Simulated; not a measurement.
## Cu2Sb (Cuprostibite): the spin part of the Knight shift

Aim: the contact shift that conduction electrons give to the nuclei of Cu2Sb (Cuprostibite), and how far it is converged.

Program: an electronic-structure code. Level of theory: DFT, PBE, plane-wave PAW, default files (PAW set soft_2), collinear spin, scalar-relativistic. Results are calculated unless marked as measured.

## Step 1: Starting point

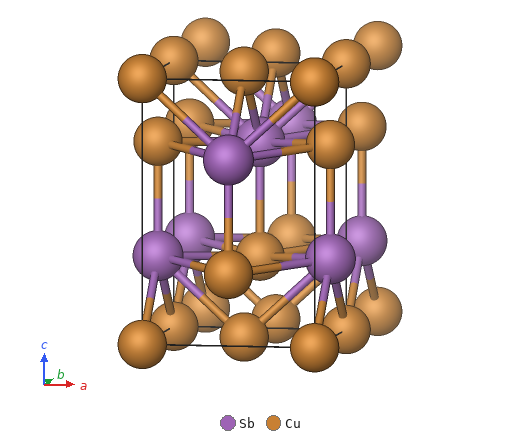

Start, viewed slightly off an axis; antimony purple, copper orange. 1×2×1 cells are drawn. Some periodic images of atoms are drawn too.

The cell is an entry of the Crystallography Open Database; it need not be the form that is stable at ambient conditions.

## Step 2: Applying a field to the spins

A field acting on the spins alone polarises the electrons at the Fermi level, and through exchange the cores. The spin density that this leaves at a nucleus gives the contact field (2μ₀/3) μB ρ_s, and its ratio to B is the isotropic contact shift K; the spin-dipolar anisotropy is not included. The field, 200 T, is far above laboratory fields so that the moment stands clear of numerical noise; it splits the spins by 23 meV, against a smearing of 100 meV. The net moment comes from states near the Fermi level, so the mesh must be dense.

The input, input.yaml:

```yaml
crystal:
  lattice:
    - [4.0006, 0.0, 0.0]
    - [0.0, 4.0006, 0.0]
    - [0.0, 0.0, 6.1043]
  atoms:
    - { symbol: Sb, position: [0.0, 0.5, 0.3] }
    - { symbol: Sb, position: [0.5, 0.0, 0.7] }
    - { symbol: Cu, position: [0.0, 0.5, 0.73] }
    - { symbol: Cu, position: [0.5, 0.0, 0.27] }
    - { symbol: Cu, position: [0.5, 0.5, 0.0] }
    - { symbol: Cu, position: [0.0, 0.0, 0.0] }
kpoints:
  mp_grid: { grid: [9, 9, 6] }
scf:
  lower_state_search: "off"
  occupations: { method: fermi_dirac, width: 0.1 }
  convergence: { dr2_threshold: 1.0e-10 }
hamiltonian:
  xc: pbe
output:
  efg:
    contact_densities: true
    quadrupole_moments_barn: { Sb: -0.543, Cu: -0.22 }
  forces: false
  dos: { de: 0.02 }
  write_density: true
  write_potential: true
  elf: true
  volumetric_format: npy
magnetization:
  spin_polarized: true
  magnetic_field: 200
```

Run with:

```sh
> dft run input.yaml --threads 4 --pin off --max-ram 8192MiB --backend cpu --events-out ev --progress --plain --runs-dir out
```

Numbers of over 12 decimals in the logs are rounded to 6 here.

The log of the run:

```text
[a pick of lines, long numbers rounded; other set-up, energy and force rows are left out]
Functional definition: PBE
Basis set: ecut = 420 eV, 1901 PW (Γ)
Symmetry: 16 space group operations
k-points: 60 of 486
SCF iter   1: F=—  HF=-39471.983430 eV  |F-HF|=—  |Δ(HF+E_count)|=         —  Δρ=7.65e-2 (↑7.60e-2 ↓7.65e-2)  dr2=1.49e1  dr2_m=8.66e-5  M=0.022 μB ∫|m|=0.022 μB  β_m=1.00  ethr=3.10e-3  ⟨swp⟩=5.6  Hψ=27969  notcnv=0  defer=92
preconditioner: auto → Kerker (q_TF=auto, 2.766 Å⁻¹)  [metal: Δε(μ)=0.021 eV  Ē_g=15.036 eV  σ=0.100 eV  W_gap=0.05  n_scr=36 (ndim 8)  ℏωp=32.3 eV  f_vac=0.000  D(μ)=1.90/eV (n_scr^D=6)]
SCF iter   2: F=—  HF=-39467.774572 eV  |F-HF|=—  |Δ(HF+E_count)|=    4.21e0  Δρ=4.30e-2 (↑2.67e-2 ↓4.30e-2)  dr2=1.14e0  dr2_m=9.11e-1  M=3.020 μB ∫|m|=3.020 μB  ethr=3.10e-3  ⟨swp⟩=2.1  Hψ=15580  notcnv=0  defer=326
SCF iter   3: F=—  HF=-39469.878822 eV  |F-HF|=—  |Δ(HF+E_count)|=         —  Δρ=3.46e-2 (↑3.46e-2 ↓2.84e-2)  dr2=8.19e-1  dr2_m=7.48e-1  M=0.347 μB ∫|m|=0.358 μB  β_m=0.30  ethr=1.08e-3  ⟨swp⟩=2.1  Hψ=9621  notcnv=0  defer=293
SCF iter   4: F=—  HF=-39469.716919 eV  |F-HF|=—  |Δ(HF+E_count)|=   1.62e-1  Δρ=3.35e-2 (↑3.35e-2 ↓1.53e-2)  dr2=9.44e-1  dr2_m=3.92e-1  M=0.256 μB ∫|m|=0.266 μB  β_m=0.30  ethr=7.72e-4  ⟨swp⟩=2.0  Hψ=10917  notcnv=0  defer=293
SCF iter   5: F=—  HF=-39469.687303 eV  |F-HF|=—  |Δ(HF+E_count)|=   2.96e-2  Δρ=2.46e-2 (↑2.46e-2 ↓1.24e-2)  dr2=6.23e-1  dr2_m=2.10e-1  M=0.187 μB ∫|m|=0.196 μB  β_m=0.30  ethr=7.72e-4  ⟨swp⟩=1.1  Hψ=8725  notcnv=0  defer=268
SCF iter   6: F=—  HF=-39469.509928 eV  |F-HF|=—  |Δ(HF+E_count)|=   1.77e-1  Δρ=2.06e-2 (↑5.87e-3 ↓2.06e-2)  dr2=2.56e-1  dr2_m=1.13e-1  M=0.136 μB ∫|m|=0.144 μB  β_m=0.30  ethr=5.88e-4  ⟨swp⟩=2.1  Hψ=11793  notcnv=0  defer=276
SCF iter   7: F=—  HF=-39469.540072 eV  |F-HF|=—  |Δ(HF+E_count)|=   3.01e-2  Δρ=1.60e-2 (↑4.56e-3 ↓1.60e-2)  dr2=1.90e-1  dr2_m=5.98e-2  M=0.104 μB ∫|m|=0.110 μB  β_m=0.30  ethr=2.42e-4  ⟨swp⟩=1.0  Hψ=8729  notcnv=0  defer=322
SCF iter   8: F=—  HF=-39469.556694 eV  |F-HF|=—  |Δ(HF+E_count)|=   1.66e-2  Δρ=1.06e-2 (↑3.17e-3 ↓1.06e-2)  dr2=8.08e-2  dr2_m=3.16e-2  M=0.082 μB ∫|m|=0.087 μB  β_m=0.65  ethr=1.79e-4  ⟨swp⟩=1.1  Hψ=7374  notcnv=0  defer=322
SCF iter   9: F=—  HF=-39469.573213 eV  |F-HF|=—  |Δ(HF+E_count)|=         —  Δρ=5.98e-3 (↑5.98e-3 ↓5.73e-3)  dr2=9.66e-2  dr2_m=2.41e-5  M=0.016 μB ∫|m|=0.016 μB  β_m=0.65  ethr=7.62e-5  ⟨swp⟩=4.9  Hψ=17574  notcnv=0  defer=173
SCF iter  10: F=—  HF=-39469.598746 eV  |F-HF|=—  |Δ(HF+E_count)|=   2.55e-2  Δρ=9.43e-3 (↑9.29e-3 ↓9.43e-3)  dr2=1.90e-1  dr2_m=6.66e-6  M=0.018 μB ∫|m|=0.018 μB  β_m=0.45  ethr=7.62e-5  ⟨swp⟩=2.0  Hψ=16232  notcnv=0  defer=328  recentre
[...]
SCF iter  12: F=—  HF=-39469.552754 eV  |F-HF|=—  |Δ(HF+E_count)|=   4.43e-4  Δρ=5.53e-4 (↑5.41e-4 ↓5.53e-4)  dr2=9.83e-4  dr2_m=1.35e-6  M=0.018 μB ∫|m|=0.018 μB  β_m=0.59  ethr=1.52e-6  ⟨swp⟩=2.0  Hψ=10875  notcnv=0  defer=310
SCF iter  13: F=—  HF=-39469.552864 eV  |F-HF|=—  |Δ(HF+E_count)|=   1.10e-4  Δρ=3.97e-4 (↑3.73e-4 ↓3.97e-4)  dr2=3.98e-4  dr2_m=2.08e-7  M=0.019 μB ∫|m|=0.019 μB  β_m=0.60  ethr=9.27e-7  ⟨swp⟩=2.0  Hψ=10033  notcnv=0  defer=310
SCF iter  14: F=—  HF=-39469.552805 eV  |F-HF|=—  |Δ(HF+E_count)|=   5.88e-5  Δρ=1.09e-4 (↑1.01e-4 ↓1.09e-4)  dr2=7.75e-5  dr2_m=3.54e-8  M=0.019 μB ∫|m|=0.019 μB  β_m=0.80  ethr=3.76e-7  ⟨swp⟩=2.0  Hψ=8911  notcnv=0  defer=310
SCF iter  15: F=—  HF=-39469.552798 eV  |F-HF|=—  |Δ(HF+E_count)|=   6.30e-6  Δρ=4.90e-5 (↑4.73e-5 ↓4.90e-5)  dr2=1.33e-5  dr2_m=3.55e-9  M=0.019 μB ∫|m|=0.019 μB  β_m=0.74  ethr=7.31e-8  ⟨swp⟩=2.1  Hψ=10238  notcnv=0  defer=310
SCF iter  16: F=—  HF=-39469.552798 eV  |F-HF|=—  |Δ(HF+E_count)|=   2.27e-7  Δρ=1.28e-5 (↑1.28e-5 ↓1.24e-5)  dr2=5.80e-7  dr2_m=1.94e-10  M=0.019 μB ∫|m|=0.019 μB  β_m=0.73  ethr=1.26e-8  ⟨swp⟩=2.1  Hψ=10291  notcnv=0  defer=310
SCF iter  17: F=—  HF=-39469.552800 eV  |F-HF|=—  |Δ(HF+E_count)|=   1.58e-6  Δρ=1.96e-6 (↑1.96e-6 ↓1.84e-6)  dr2=1.43e-8  dr2_m=9.42e-11  M=0.019 μB ∫|m|=0.019 μB  β_m=0.87  ethr=5.47e-10  ⟨swp⟩=2.0  Hψ=10143  notcnv=0  defer=310
SCF iter  18: F=—  HF=-39469.552800 eV  |F-HF|=—  |Δ(HF+E_count)|=   8.13e-9  Δρ=1.93e-6 (↑1.92e-6 ↓1.93e-6)  dr2=1.36e-8  dr2_m=1.33e-12  M=0.019 μB ∫|m|=0.019 μB  β_m=0.93  ethr=1.35e-11  ⟨swp⟩=2.0  Hψ=10572  notcnv=0  defer=310
SCF iter  19: F=—  HF=-39469.552800 eV  |F-HF|=—  |Δ(HF+E_count)|=   1.03e-9  Δρ=4.68e-7 (↑4.64e-7 ↓4.68e-7)  dr2=4.90e-10  dr2_m=1.35e-13  M=0.019 μB ∫|m|=0.019 μB  β_m=0.97  ethr=1.28e-11  ⟨swp⟩=2.0  Hψ=9360  notcnv=0  defer=310
SCF iter  20: F=—  HF=-39469.552800 eV  |F-HF|=—  |Δ(HF+E_count)|=  1.75e-10  Δρ=4.87e-7 (↑4.85e-7 ↓4.87e-7)  dr2=6.07e-10  dr2_m=3.98e-15  M=0.019 μB ∫|m|=0.019 μB  β_m=0.97  ethr=1.00e-12  ⟨swp⟩=1.4  Hψ=9722  notcnv=0  defer=310
SCF iter  21: F=-39469.552800 eV  HF=-39469.552800 eV  |F-HF|=0.00e0  |Δ(HF+E_count)|=  1.24e-10  Δρ=7.39e-8 (↑7.39e-8 ↓7.39e-8)  dr2=1.51e-11  dr2_m=4.56e-15  M=0.019 μB ∫|m|=0.019 μB  ethr=1.00e-12  ⟨swp⟩=7.0  Hψ=27033  notcnv=0
SCF converged after 21 iterations
Magnetization: 0.0187 μB (53.0093 up, 52.9907 down)
Absolute magnetization: 0.0187 μB (∫|ρ↑−ρ↓|, with the PAW one-centre terms)
Per-site moments (μB) at R_I (Å): [(0.00202502, 1.082750), (0.00202502, 1.082750), (0.00204471, 1.069134), (0.00204471, 1.069134), (0.00183113, 1.069134), (0.00183113, 1.069134)]
Free energy (F): -39469.552800 eV
Fermi energy:    14.846438 eV
--- PAW observables at the nuclei: V_zz in 10²¹ V/m², potentials from the cell's mean, atoms counted from 1 ---
  atom   1  Sb V_zz =    -8.131223   η = 0.0000   by run symmetry: allowed   C_q = +106.7604 MHz
            electrostatic potential = -8413.588465 V   contact ρ = 1350084.458985 e/Å³   contact ρ_s (e/Å³): all electrons +0.111990, valence +0.110554
  atom   2  Sb V_zz =    -8.131223   η = 0.0000   by run symmetry: allowed   C_q = +106.7604 MHz
            electrostatic potential = -8413.588465 V   contact ρ = 1350084.458985 e/Å³   contact ρ_s (e/Å³): all electrons +0.111990, valence +0.110554
  atom   3  Cu V_zz =    -0.854364   η = 0.0000   by run symmetry: allowed   C_q = +4.5449 MHz
            electrostatic potential = -3761.315951 V   contact ρ = 147557.199103 e/Å³   contact ρ_s (e/Å³): all electrons +0.019308, valence +0.023810
  atom   4  Cu V_zz =    -0.854364   η = 0.0000   by run symmetry: allowed   C_q = +4.5449 MHz
            electrostatic potential = -3761.315951 V   contact ρ = 147557.199103 e/Å³   contact ρ_s (e/Å³): all electrons +0.019308, valence +0.023810
  atom   5  Cu V_zz =    +0.962414   η = 0.0000   by run symmetry: allowed   C_q = -5.1196 MHz
            electrostatic potential = -3761.033153 V   contact ρ = 147556.734542 e/Å³   contact ρ_s (e/Å³): all electrons +0.013712, valence +0.017781
  atom   6  Cu V_zz =    +0.962414   η = 0.0000   by run symmetry: allowed   C_q = -5.1196 MHz
            electrostatic potential = -3761.033153 V   contact ρ = 147556.734542 e/Å³   contact ρ_s (e/Å³): all electrons +0.013712, valence +0.017781
--- Band table (eV; the first three rows and the last of 120) ---
  k-point 0 ↑: bands = ["-98.2977", "-98.2957", "-97.9846", "-97.9846", "-55.7268", "-55.7233", "-55.6556", "-55.6556", "-55.6402", "-55.6402", "-55.3698", "-55.3698", "-55.3695", "-55.3695", "-55.3638", "-55.3629", "-14.3900", "-14.3833", "-14.3824", "-14.3736", "-14.3639", "-14.3639", "-14.3618", "-14.3528", "-14.3480", "-14.3480", "2.5339", "4.9066", "8.1802", "10.1953", "10.4304", "10.4304", "10.6446", "10.7171", [...]
  k-point 1 ↑: bands = ["-98.2978", "-98.2957", "-97.9846", "-97.9846", "-55.7268", "-55.7233", "-55.6556", "-55.6556", "-55.6402", "-55.6402", "-55.3699", "-55.3699", "-55.3695", "-55.3695", "-55.3638", "-55.3629", "-14.3897", "-14.3832", "-14.3826", "-14.3737", "-14.3637", "-14.3637", "-14.3618", "-14.3527", "-14.3482", "-14.3482", "2.6357", "4.6292", "8.4263", "10.1543", "10.4271", "10.4271", "10.6466", "10.7398", [...]
  k-point 2 ↑: bands = ["-98.2977", "-98.2957", "-97.9846", "-97.9845", "-55.7268", "-55.7233", "-55.6556", "-55.6556", "-55.6402", "-55.6402", "-55.3699", "-55.3699", "-55.3695", "-55.3695", "-55.3637", "-55.3629", "-14.3893", "-14.3831", "-14.3830", "-14.3739", "-14.3632", "-14.3632", "-14.3617", "-14.3525", "-14.3486", "-14.3486", "2.9320", "4.0447", "8.9290", "9.8973", "10.4209", "10.4209", "10.6506", "10.7915",  [...]
  k-point 59 ↓: bands = ["-98.2718", "-98.2717", "-97.9594", "-97.9594", "-55.7006", "-55.7005", "-55.6324", "-55.6319", "-55.6142", "-55.6137", "-55.3453", "-55.3453", "-55.3444", "-55.3444", "-55.3375", "-55.3375", "-14.3619", "-14.3615", "-14.3453", "-14.3450", "-14.3432", "-14.3428", "-14.3269", "-14.3264", "-14.3263", "-14.3261", "5.2139", "5.2455", "8.8732", "9.1195", "9.5832", "9.9439", "10.3022", "10.4335", " [...]
```

It took 23 s on 4 threads of Arm Neoverse V2, shared host; peak memory 0.85 GiB.

The moment is 0.0187 μB a cell, a spin susceptibility of 8.70 × 10⁻⁶ emu per mole of atoms. With 7.769 T for 1 e/Å³:

```tsv
site	nucleus	contact shift (ppm)	from valence states	rest (mostly cores)
Sb	121Sb	4350	4290	56
Cu(1)	63Cu	750	925	-175
Cu(2)	63Cu	533	691	-158
```

The split depends on the files: semicore shells that they treat as valence count in the first part.

## Step 3: Is the response linear?

The shift is a ratio that holds only while the moment grows in step with the field, so the field is doubled.

input.yaml, as its differences from that of step 2:

```diff
@@ -25,9 +25,4 @@
   forces: false
-  dos: { de: 0.02 }
-  write_density: true
-  write_potential: true
-  elf: true
-  volumetric_format: npy
 magnetization:
   spin_polarized: true
-  magnetic_field: 200
+  magnetic_field: 400
```

The log of the run:

```text
[a pick of lines, long numbers rounded; other set-up, energy and force rows are left out]
[...]
Basis set: ecut = 420 eV, 1901 PW (Γ)
[... 1 set-up line as in the run before ...]
k-points: 60 of 486
[...]
SCF converged after 20 iterations
Magnetization: 0.0374 μB (53.0187 up, 52.9813 down)
Absolute magnetization: 0.0375 μB (∫|ρ↑−ρ↓|, with the PAW one-centre terms)
Per-site moments (μB) at R_I (Å): [(0.00405761, 1.082750), (0.00405761, 1.082750), (0.00409675, 1.069134), (0.00409675, 1.069134), (0.00366904, 1.069134), (0.00366904, 1.069134)]
Free energy (F): -39469.553125 eV
Fermi energy:    14.846470 eV
[...]
atom   1  Sb V_zz =    -8.128502   η = 0.0000   by run symmetry: allowed   C_q = +106.7246 MHz
[...]
atom   2  Sb V_zz =    -8.128502   η = 0.0000   by run symmetry: allowed   C_q = +106.7246 MHz
[...]
atom   3  Cu V_zz =    -0.853528   η = 0.0000   by run symmetry: allowed   C_q = +4.5404 MHz
[...]
atom   4  Cu V_zz =    -0.853528   η = 0.0000   by run symmetry: allowed   C_q = +4.5404 MHz
[...]
atom   5  Cu V_zz =    +0.961435   η = 0.0000   by run symmetry: allowed   C_q = -5.1144 MHz
[...]
atom   6  Cu V_zz =    +0.961435   η = 0.0000   by run symmetry: allowed   C_q = -5.1144 MHz
[...]
```

Run time: 19 s. Hardware: 4 threads; peak memory 0.79 GiB; 75 s of CPU time.

The moment goes from 0.0187 to 0.0374 μB, a factor of 2.00, and the shift of Sb from 4350 to 4360 ppm. The response is linear on all sites, to 3 % of the larger of shift and valence part or 3 ppm; the largest move is +5 ppm, on Sb.

## Step 4: How settled the numbers are

Each row names what differs in the settings from the first run, the PAW files staying the same unless named (PBE, default files (PAW set soft_2), mesh 9×9×6, fermi dirac smearing of 0.1 eV, cutoff 420 eV, 200 T). Shifts in ppm; times on 4 threads of Arm Neoverse V2, shared host.

```tsv
run	time	χ_s (10⁻⁶ emu/mol)	Sb	Cu(1)	Cu(2)
first run	23 s	8.70	4350	750	533
mesh 11×11×7	28 s	11.2	5170	715	574
mesh 3×3×2	3.4 s	7.88	6390	788	1750
fermi dirac 0.15 eV	21 s	10.3	4950	889	566
mesh 6×6×4	11 s	11.5	4740	518	618
```

## Step 5: Summary of results

| Quantity | Value |
| --- | --- |
| 121Sb contact shift | 4350 ppm |
| 63Cu contact shift, Cu(1) | 750 ppm |
| 63Cu contact shift, Cu(2) | 533 ppm |
| spin susceptibility | 8.70 × 10⁻⁶ emu per mole of atoms |

**Reading.** The spin part of the Knight shift is 4350 ppm on Sb, 750 ppm on Cu(1) and 533 ppm on Cu(2) in the first run. For its size, with shifts under 60 ppm counted as 60, Cu(2) moves most with the settings. Widening the smearing to 0.15 eV changes the shift of Cu(2) by +6 %. The finer mesh 11×11×7 changes the shift of Cu(2) by +8 %; at least one site moves by over 5 %, so the first run is not converged in the mesh. Over the rows of this table on the first cell the shift spans 4350 to 6390 ppm on Sb, 518 to 889 ppm on Cu(1) and 533 to 1750 ppm on Cu(2). The orbital shift is left out; on d- and f-block metals such as Cu it can be large. Spin-orbit coupling is missing.

[Logs are printed without paths, hosts, clocks, repeated set-up lines and the standing remarks that a program may print on its own settings, such as how far it seeks lower states.]

[Hosts, paths, dates, database ids (printed as entryN), source tags and the programs' standing remarks are cut or masked in the printed files.]
